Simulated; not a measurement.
# 1T-TiS₂ monolayer compressed by 4 %: projected density of states

1T-TiS₂ monolayer compressed by 4 %, a = 3.276 Å in the plane. A PBEsol calculation by the program (a plane-wave cutoff of 420 eV and 12 × 12 × 1 k-points). The curves are smoothed (Gaussian, σ = 0.16 eV). Zero is the Fermi level.

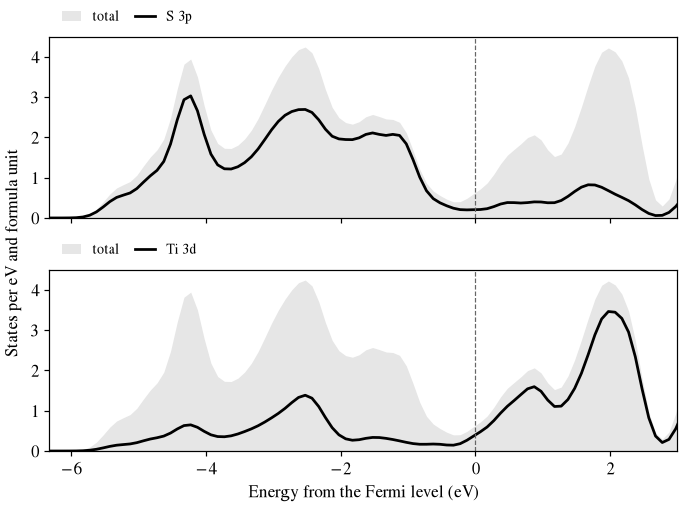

At the Fermi level the density of states is 0.63 states per eV and formula unit, mostly Ti 3d (63 %) with S 3p (33 %). That is read off the smoothed curve; the run's unsmoothed value, 0.82, hangs more on the mesh. From the Fermi level filled states run without a break down to −5.7 eV; the lowest 1 eV of this range is mostly S 3p (69 %) with Ti 3d (20 %). The highest peak of filled states in the plot, at about −2.5 eV, is mainly S 3p (65 %) with Ti 3d (31 %).

Counted by oxidation states this would be a semiconductor: PBEsol makes gaps too small and may have closed this one.

Measured cost: 2.8 s on 4 threads of Arm Neoverse V2, shared host (SCF, states at listed k-points and DOS, PBEsol, TiS2, 3 atoms, k-mesh 12×12×1, cutoff 420 eV).
